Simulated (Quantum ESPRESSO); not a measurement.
**NiI2: orders under volume**

How does volume change the magnetic state of NiI2?

Program: Quantum ESPRESSO 7.5. Level of theory: PBE with U = 6 eV on Ni d (ortho-atomic projectors); plane waves with GBRV 1.5 PBE potentials, no spin-orbit coupling. Results are calculated unless marked as measured.

## Step 1: Set-up

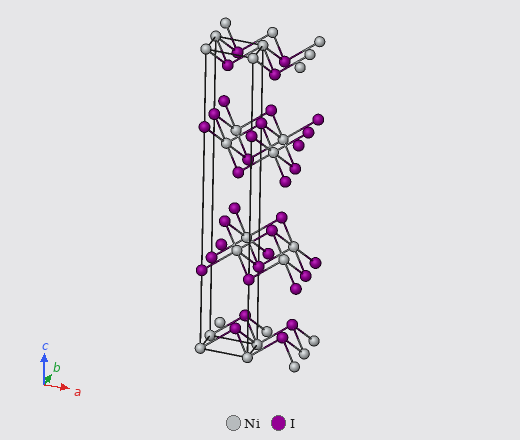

The starting structure, seen slightly off an axis (nickel light grey, iodine purple). 2×2×1 cells are drawn. This picture shows the conventional cell, with its axes. Bonds to atoms that aren't drawn are left out. Some periodic images of atoms are drawn too.

The cell comes from Materials Project 2023-11-01, a database of computed structures, and need not be the stable phase.

## Step 2: Volume 0.92, ferro +

All lengths scale alike; the factor is that of the volume. Atoms keep their fractional places. Seeded atoms are those given a starting moment.

pw.in reads:

```
&CONTROL
  calculation = 'scf'
  prefix = 'pwscf'
  outdir = './tmp'
  pseudo_dir = './pseudo'
  disk_io = 'nowf'
  tprnfor = .true.
  tstress = .true.
/
&SYSTEM
  ibrav = 0
  nat = 3
  ntyp = 2
  ecutwfc = 40
  ecutrho = 280
  nbnd = 25
  occupations = 'smearing'
  smearing = 'fd'
  degauss = 0.00367493
  nspin = 2
  starting_magnetization(1) = 0.1111
  starting_magnetization(2) = 0
/
&ELECTRONS
  conv_thr = 6d-09
  electron_maxstep = 150
  mixing_beta = 0.3
/
ATOMIC_SPECIES
Ni     58.6934 ni_pbe_v1.4.uspp.F.UPF
I     126.9045 i_pbe_v1.uspp.F.UPF
CELL_PARAMETERS bohr
   3.6096876724    2.0840542804   12.1355218344
  -3.6096876724    2.0840542804   12.1355218344
   0.0000000000   -4.1681085608   12.1355218344
ATOMIC_POSITIONS crystal
Ni      0.0000000000    0.0000000000    0.0000000000
I       0.2604615500    0.2604615500    0.2604615500
I       0.7395384500    0.7395384500    0.7395384500
K_POINTS automatic
6 6 6 0 0 0
HUBBARD {ortho-atomic}
U Ni-3d 6.0000
```

On the command line:

```sh
$ OMP_NUM_THREADS=1 mpirun -n 4 pw.x -nk 4 -in pw.in > pw.out
```

Output:

```text
Program PWSCF v.7.5 starts

     Message from routine setup:
     using ibrav=0 with symmetry is DISCOURAGED, use correct ibrav instead

     K-points division:     npool     =       4
     Subspace diagonalization in iterative solution of the eigenvalue problem:

     bravais-lattice index     =            0
     lattice parameter (alat)  =      12.8314  a.u.
     unit-cell volume          =     547.7575 (a.u.)^3
     number of atoms/cell      =            3
     number of atomic types    =            2
     number of electrons       =        32.00
     number of Kohn-Sham states=           25
     kinetic-energy cutoff     =      40.0000  Ry
     charge density cutoff     =     280.0000  Ry
     scf convergence threshold =      6.0E-09
     mixing beta               =       0.3000
     number of iterations used =            8  plain     mixing
     Exchange-correlation= SLA  PW   PBE  PBE
                           (   1   4   3   4   0   0   0)
     Hubbard projectors: ortho-atomic
     Hubbard parameters of DFT+U (Dudarev formulation) in eV:
     U(Ni-3d) =  6.0000

     Internal variables: lda_plus_u =T, lda_plus_u_kind = 0

     Internal variables: orbital_resolved =F, hub_pot_fix =F, apply_U = F

     celldm(1)=  12.831368  celldm(2)=   0.000000  celldm(3)=   0.000000
     celldm(4)=   0.000000  celldm(5)=   0.000000  celldm(6)=   0.000000

     crystal axes: (cart. coord. in units of alat)
               a(1) = (   0.281317   0.162419   0.945770 )
               a(2) = (  -0.281317   0.162419   0.945770 )
               a(3) = (   0.000000  -0.324837   0.945770 )

     reciprocal axes: (cart. coord. in units 2 pi/alat)
               b(1) = (  1.777352  1.026154  0.352447 )
               b(2) = ( -1.777352  1.026154  0.352447 )
               b(3) = (  0.000000 -2.052309  0.352447 )

     PseudoPot. # 1 for Ni read from file:
     ni_pbe_v1.4.uspp.F.UPF
     Pseudo is Ultrasoft + core correction, Zval = 18.0

     PseudoPot. # 2 for I  read from file:
     i_pbe_v1.uspp.F.UPF
     Pseudo is Ultrasoft + core correction, Zval =  7.0

     atomic species   valence    mass     pseudopotential
     Ni               18.00    58.69340     Ni( 1.00)
     I                 7.00   126.90450     I ( 1.00)

     Starting magnetic structure
     atomic species   magnetization
     Ni              0.111
     I               0.000

     12 Sym. Ops., with inversion, found

   Cartesian axes

     site n.     atom                  positions (alat units)
         1        Ni     tau(   1) = (   0.0000000   0.0000000   0.0000000  )
         2        I      tau(   2) = (  -0.0000000   0.0000000   0.7390101  )
         3        I      tau(   3) = (   0.0000000  -0.0000000   2.0982996  )

     number of k points=    32  Fermi-Dirac smearing, width (Ry)=  0.0037
                       cart. coord. in units 2pi/alat
        k(    1) = (   0.0000000   0.0000000   0.0000000), wk =   0.0046296
        k(    2) = (   0.0000000  -0.3420515   0.0587411), wk =   0.0277778
        k(    3) = (   0.0000000  -0.6841029   0.1174822), wk =   0.0277778
        k(    4) = (   0.0000000   1.0261544  -0.1762233), wk =   0.0138889
        k(    5) = (  -0.2962253  -0.1710257   0.1174822), wk =   0.0277778
        [... 27 further k-points ...]

     Dense  grid:    43283 G-vectors     FFT dimensions: (  72,  72,  72)

     Smooth grid:    18739 G-vectors     FFT dimensions: (  54,  54,  54)

     Check: negative core charge=   -0.000003
     Generating pointlists ...
     new r_m :   0.1588 (alat units)  2.0381 (a.u.) for type    1
     new r_m :   0.1588 (alat units)  2.0381 (a.u.) for type    2

     Initial potential from superposition of free atoms

     starting charge      29.9998, renormalised to      32.0000

     STARTING HUBBARD OCCUPATIONS:

     =================== HUBBARD OCCUPATIONS ===================
     ------------------------ ATOM    1 ------------------------
     Tr[ns(  1)] (up, down, total) =   5.00000  3.00000  8.00000
     Atomic magnetic moment for atom   1 =   2.00000
     [... lines left out ...]
     Number of occupied Hubbard levels =    8.0000

     Atomic wfc used for Hubbard projectors are orthogonalized

     Starting wfcs are   21 randomized atomic wfcs +    4 random wfcs

     Self-consistent Calculation

     iteration #  1     ecut=    40.00 Ry     beta= 0.30
     Davidson diagonalization with overlap
     ethr =  1.00E-02,  avg # of iterations =  6.0

     =================== HUBBARD OCCUPATIONS ===================
     ------------------------ ATOM    1 ------------------------
     Tr[ns(  1)] (up, down, total) =   3.15267  0.65019  3.80286
     Atomic magnetic moment for atom   1 =   2.50249
     [... lines left out ...]
     Number of occupied Hubbard levels =    3.8029

     total energy              =    -465.00661217 Ry
     estimated scf accuracy    <      26.62564908 Ry

     total magnetization       =     2.54 Bohr mag/cell
     absolute magnetization    =     2.78 Bohr mag/cell

     iteration #  2     ecut=    40.00 Ry     beta= 0.30
     Davidson diagonalization with overlap
     ethr =  1.00E-02,  avg # of iterations =  3.0

     total energy              =    -473.38518971 Ry
     estimated scf accuracy    <      17.98458704 Ry

     total magnetization       =     0.20 Bohr mag/cell
     absolute magnetization    =     0.21 Bohr mag/cell

     [... further iterations left out ...]

     iteration # 17     ecut=    40.00 Ry     beta= 0.30
     Davidson diagonalization with overlap
     ethr =  7.86E-11,  avg # of iterations =  2.0

     total energy              =    -474.44779025 Ry
     estimated scf accuracy    <          6.9E-09 Ry

     total magnetization       =     2.00 Bohr mag/cell
     absolute magnetization    =     2.07 Bohr mag/cell

     iteration # 18     ecut=    40.00 Ry     beta= 0.30
     Davidson diagonalization with overlap
     ethr =  2.15E-11,  avg # of iterations =  1.6

     Magnetic moment per site  (integrated on atomic sphere of radius R)
     atom   1 (R=0.159)  charge= 16.7974  magn=  1.4100
     atom   2 (R=0.159)  charge=  3.8227  magn=  0.1679
     atom   3 (R=0.159)  charge=  3.8227  magn=  0.1679

     End of self-consistent calculation

     =================== HUBBARD OCCUPATIONS ===================
     ------------------------ ATOM    1 ------------------------
     Tr[ns(  1)] (up, down, total) =   4.95612  3.55975  8.51587
     Atomic magnetic moment for atom   1 =   1.39637
     [... lines left out ...]
     Number of occupied Hubbard levels =    8.5159

     [... lines left out ...]
     the Fermi energy is     7.6254 ev

!    total energy              =    -474.44779051 Ry
     estimated scf accuracy    <          2.1E-09 Ry
     smearing contrib. (-TS)   =      -0.00000008 Ry
     internal energy E=F+TS    =    -474.44779043 Ry

     The total energy is F=E-TS. E is the sum of the following terms:
     one-electron contribution =    -394.29252873 Ry
     hartree contribution      =     209.49993898 Ry
     xc contribution           =    -132.64078876 Ry
     ewald contribution        =    -157.12965952 Ry
     Hubbard energy            =       0.11524760 Ry

     total magnetization       =     2.00 Bohr mag/cell
     absolute magnetization    =     2.07 Bohr mag/cell

     convergence has been achieved in  18 iterations

     Forces acting on atoms (cartesian axes, Ry/au):

     atom    1 type  1   force =    -0.00000000    0.00000000    0.00000000
     atom    2 type  2   force =     0.00000000    0.00000000   -0.06681765
     atom    3 type  2   force =    -0.00000000    0.00000000    0.06681765

     Total force =     0.094494     Total SCF correction =     0.000040

     Computing stress (Cartesian axis) and pressure

          total   stress  (Ry/bohr**3)                   (kbar)     P=       95.59
   0.00062831  -0.00000000  -0.00000000           92.43       -0.00       -0.00
  -0.00000000   0.00062831  -0.00000000           -0.00       92.43       -0.00
   0.00000000   0.00000000   0.00069280            0.00        0.00      101.91

=------------------------------------------------------------------------------=
   JOB DONE.
=------------------------------------------------------------------------------=
```

Run time: 1.8 min. Hardware: 4 MPI ranks of Arm Neoverse V1, shared host; peak memory 0.76 GiB.

Spin moment in the atom's sphere by atom:

| atom | spin moment in the atom's sphere (μB) |
| --- | --- |
| Ni1 | 1.41 |
| I2 | 0.17 |
| I3 | 0.17 |

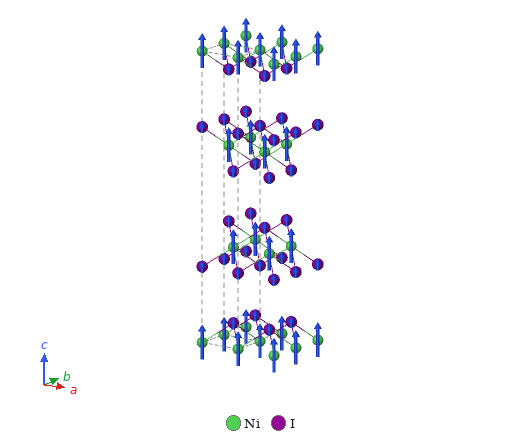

Spin moment in the atom's sphere as arrows, the longest 1.41 μB. Up and down stand for the sign. Arrows give size and sign along the axis of quantisation, drawn up and down the page. Each arrow also spans its atom, so small moments look longer than they are. Bonds to atoms that aren't drawn are left out. 2×2×1 conventional cells are drawn. Some periodic images of atoms are drawn too.

This step gave:

* smearing term TS: 1.15e-6 eV
* pressure: 9.559 GPa
* magnetization: 2 μB
* absolute magnetization: 2.07 μB
* final state: ferromagnetic

## Step 3: Volume 0.92, antiferro q=(0,0,1/2) +-

The wavevector q is in fractions of the reciprocal vectors of the crystal's primitive cell, as the cells of these inputs are built from it; moments change sign between cells as cos(2π q·R).

pw.in reads:

```
&CONTROL
  calculation = 'scf'
  prefix = 'pwscf'
  outdir = './tmp'
  pseudo_dir = './pseudo'
  disk_io = 'nowf'
  tprnfor = .true.
  tstress = .true.
/
&SYSTEM
  ibrav = 0
  nat = 6
  ntyp = 3
  ecutwfc = 40
  ecutrho = 280
  nbnd = 43
  occupations = 'smearing'
  smearing = 'fd'
  degauss = 0.00367493
  nspin = 2
  starting_magnetization(1) = 0.1111
  starting_magnetization(2) = -0.1111
  starting_magnetization(3) = 0
/
&ELECTRONS
  conv_thr = 1.2d-08
  electron_maxstep = 150
  mixing_beta = 0.3
/
ATOMIC_SPECIES
Ni1    58.6934 ni_pbe_v1.4.uspp.F.UPF
Ni2    58.6934 ni_pbe_v1.4.uspp.F.UPF
I     126.9045 i_pbe_v1.uspp.F.UPF
CELL_PARAMETERS bohr
   3.6096876724    2.0840542804   12.1355218344
  -3.6096876724    2.0840542804   12.1355218344
   0.0000000000   -8.3362171216   24.2710436688
ATOMIC_POSITIONS crystal
Ni1     0.0000000000    0.0000000000    0.0000000000
Ni2     0.0000000000    0.0000000000    0.5000000000
I       0.2604615500    0.2604615500    0.1302307750
I       0.2604615500    0.2604615500    0.6302307750
I       0.7395384500    0.7395384500    0.3697692250
I       0.7395384500    0.7395384500    0.8697692250
K_POINTS automatic
6 6 3 0 0 0
HUBBARD {ortho-atomic}
U Ni1-3d 6.0000
U Ni2-3d 6.0000
```

Output:

```text
     [... lines left out ...]
Program PWSCF v.7.5 starts
     [... lines left out ...]
     number of atoms/cell      =            6
     [... lines left out ...]
     number of electrons       =        64.00
     number of Kohn-Sham states=           43
     kinetic-energy cutoff     =      40.0000  Ry
     charge density cutoff     =     280.0000  Ry
     scf convergence threshold =      1.2E-08
     [... lines left out ...]
      4 Sym. Ops., with inversion, found
     [... lines left out ...]
     number of k points=    34  Fermi-Dirac smearing, width (Ry)=  0.0037
     [... lines left out ...]
     iteration # 21     ecut=    40.00 Ry     beta= 0.30
     [... lines left out ...]
     Magnetic moment per site  (integrated on atomic sphere of radius R)
     atom   1 (R=0.159)  charge= 16.7971  magn=  1.4098
     atom   2 (R=0.159)  charge= 16.7971  magn= -1.4098
     atom   3 (R=0.159)  charge=  3.8218  magn=  0.0544
     atom   4 (R=0.159)  charge=  3.8218  magn= -0.0544
     atom   5 (R=0.159)  charge=  3.8218  magn= -0.0544
     atom   6 (R=0.159)  charge=  3.8218  magn=  0.0544
     [... lines left out ...]
     Tr[ns(  1)] (up, down, total) =   4.95374  3.56088  8.51462
     [... lines left out ...]
     Tr[ns(  2)] (up, down, total) =   3.56089  4.95374  8.51463
     [... lines left out ...]
     the Fermi energy is     7.6528 ev
!    total energy              =    -948.89429948 Ry
     estimated scf accuracy    <          8.4E-09 Ry
     smearing contrib. (-TS)   =      -0.00000008 Ry
     [... lines left out ...]
     total magnetization       =     0.00 Bohr mag/cell
     absolute magnetization    =     3.61 Bohr mag/cell
     convergence has been achieved in  21 iterations
     [... lines left out ...]
     Total force =     0.136524     Total SCF correction =     0.000006
     [... lines left out ...]
          total   stress  (Ry/bohr**3)                   (kbar)     P=       95.49
     [... lines left out ...]
```

Run time: 8.2 min. Hardware: 4 MPI ranks; peak memory 1.5 GiB.

Spin moment in the atom's sphere by atom:

| atom | spin moment in the atom's sphere (μB) |
| --- | --- |
| Ni1 | 1.41 |
| Ni2 | -1.41 |
| I3 | 0.05 |
| I4 | -0.05 |
| I5 | -0.05 |
| I6 | 0.05 |

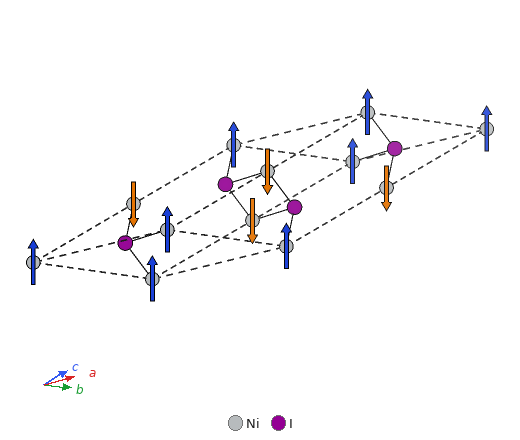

Spin moment in the atom's sphere as arrows, the longest 1.41 μB. Up and down stand for the sign. Arrows give size and sign along the axis of quantisation, drawn up and down the page. The two directions have two colours. Bonds to atoms that aren't drawn are left out. Some periodic images of atoms are drawn too.

This step gave:

```yaml
smearing_term_ts: 1.15e-6 eV
pressure: 9.549 GPa
magnetization: 0 μB
absolute_magnetization: 3.609 μB
final_state: antiferromagnetic
```

## Step 4: Volume 0.92, no spin polarisation

pw.in reads:

```
&CONTROL
  calculation = 'scf'
  prefix = 'pwscf'
  outdir = './tmp'
  pseudo_dir = './pseudo'
  disk_io = 'nowf'
  tprnfor = .true.
  tstress = .true.
/
&SYSTEM
  ibrav = 0
  nat = 3
  ntyp = 2
  ecutwfc = 40
  ecutrho = 280
  nbnd = 24
  occupations = 'smearing'
  smearing = 'fd'
  degauss = 0.00367493
/
&ELECTRONS
  conv_thr = 6d-09
  electron_maxstep = 150
  mixing_beta = 0.3
/
ATOMIC_SPECIES
Ni     58.6934 ni_pbe_v1.4.uspp.F.UPF
I     126.9045 i_pbe_v1.uspp.F.UPF
CELL_PARAMETERS bohr
   3.6096876724    2.0840542804   12.1355218344
  -3.6096876724    2.0840542804   12.1355218344
   0.0000000000   -4.1681085608   12.1355218344
ATOMIC_POSITIONS crystal
Ni      0.0000000000    0.0000000000    0.0000000000
I       0.2604615500    0.2604615500    0.2604615500
I       0.7395384500    0.7395384500    0.7395384500
K_POINTS automatic
6 6 6 0 0 0
HUBBARD {ortho-atomic}
U Ni-3d 6.0000
```

Output:

```text
     [... lines left out ...]
Program PWSCF v.7.5 starts
     [... lines left out ...]
     number of atoms/cell      =            3
     [... lines left out ...]
     number of electrons       =        32.00
     number of Kohn-Sham states=           24
     kinetic-energy cutoff     =      40.0000  Ry
     charge density cutoff     =     280.0000  Ry
     scf convergence threshold =      6.0E-09
     [... lines left out ...]
     12 Sym. Ops., with inversion, found
     [... lines left out ...]
     number of k points=    32  Fermi-Dirac smearing, width (Ry)=  0.0037
     [... lines left out ...]
     iteration # 15     ecut=    40.00 Ry     beta= 0.30
     [... lines left out ...]
     Tr[ns(  1)] =   8.90723
     [... lines left out ...]
     the Fermi energy is     7.3679 ev
!    total energy              =    -474.37341547 Ry
     estimated scf accuracy    <          6.4E-10 Ry
     smearing contrib. (-TS)   =      -0.00230189 Ry
     [... lines left out ...]
     convergence has been achieved in  15 iterations
     [... lines left out ...]
     Total force =     0.052650     Total SCF correction =     0.000010
     [... lines left out ...]
          total   stress  (Ry/bohr**3)                   (kbar)     P=       33.05
     [... lines left out ...]
```

It took 46 s on 4 MPI ranks; peak memory 0.54 GiB; 3 min of CPU time.

Numbers from this step:

- smearing term TS: 0.03132 eV
- pressure: 3.305 GPa
- final state: non-magnetic (no spin polarisation)

## Step 5: Volume 1.08, ferro +

Changes to pw.in since step 4:

```diff
@@ -15,3 +15,3 @@
   ecutrho = 280
-  nbnd = 24
+  nbnd = 25
   occupations = 'smearing'
@@ -19,2 +19,5 @@
   degauss = 0.00367493
+  nspin = 2
+  starting_magnetization(1) = 0.1111
+  starting_magnetization(2) = 0
 /
@@ -29,5 +32,5 @@
 CELL_PARAMETERS bohr
-   3.6096876724    2.0840542804   12.1355218344
-  -3.6096876724    2.0840542804   12.1355218344
-   0.0000000000   -4.1681085608   12.1355218344
+   3.8078655204    2.1984723215   12.8017821372
+  -3.8078655204    2.1984723215   12.8017821372
+   0.0000000000   -4.3969446430   12.8017821372
 ATOMIC_POSITIONS crystal
```

Output:

```text
     [... lines left out ...]
Program PWSCF v.7.5 starts
     [... lines left out ...]
     number of atoms/cell      =            3
     [... lines left out ...]
     number of electrons       =        32.00
     number of Kohn-Sham states=           25
     kinetic-energy cutoff     =      40.0000  Ry
     charge density cutoff     =     280.0000  Ry
     scf convergence threshold =      6.0E-09
     [... lines left out ...]
     12 Sym. Ops., with inversion, found
     [... lines left out ...]
     number of k points=    32  Fermi-Dirac smearing, width (Ry)=  0.0037
     [... lines left out ...]
     iteration # 20     ecut=    40.00 Ry     beta= 0.30
     [... lines left out ...]
     Magnetic moment per site  (integrated on atomic sphere of radius R)
     atom   1 (R=0.159)  charge= 16.8155  magn=  1.5360
     atom   2 (R=0.159)  charge=  4.2118  magn=  0.1473
     atom   3 (R=0.159)  charge=  4.2118  magn=  0.1473
     [... lines left out ...]
     Tr[ns(  1)] (up, down, total) =   4.97145  3.44318  8.41463
     [... lines left out ...]
     the Fermi energy is     5.5422 ev
!    total energy              =    -474.48358283 Ry
     estimated scf accuracy    <          1.1E-09 Ry
     smearing contrib. (-TS)   =      -0.00000000 Ry
     [... lines left out ...]
     total magnetization       =     2.00 Bohr mag/cell
     absolute magnetization    =     2.07 Bohr mag/cell
     convergence has been achieved in  20 iterations
     [... lines left out ...]
     Total force =     0.026703     Total SCF correction =     0.000002
     [... lines left out ...]
          total   stress  (Ry/bohr**3)                   (kbar)     P=        8.90
     [... lines left out ...]
```

Elapsed: 1.9 min, on 4 MPI ranks; peak memory 0.76 GiB.

Read from the output:

```
smearing term TS       : 4.66e-8 eV
pressure               : 0.8899 GPa
magnetization          : 2 μB
absolute magnetization : 2.065 μB
final state            : ferromagnetic
largest moment         : 1.536 μB
```

(Continued in part 2 of 2.)

[Logs and program files are shortened in this print: banners, set-up blocks, solver, clock and traceback lines can be left out without a mark of their own.]

[Logs are printed without paths, hosts, clocks, repeated set-up lines and the standing remarks that a program may print on its own settings, such as how far it seeks lower states.]

[Hosts, paths, dates, database ids (printed as entryN), source tags and the programs' standing remarks are cut or masked in the printed files.]

[Where a cell is said to come from a database of computed structures, the database is the Materials Project.]
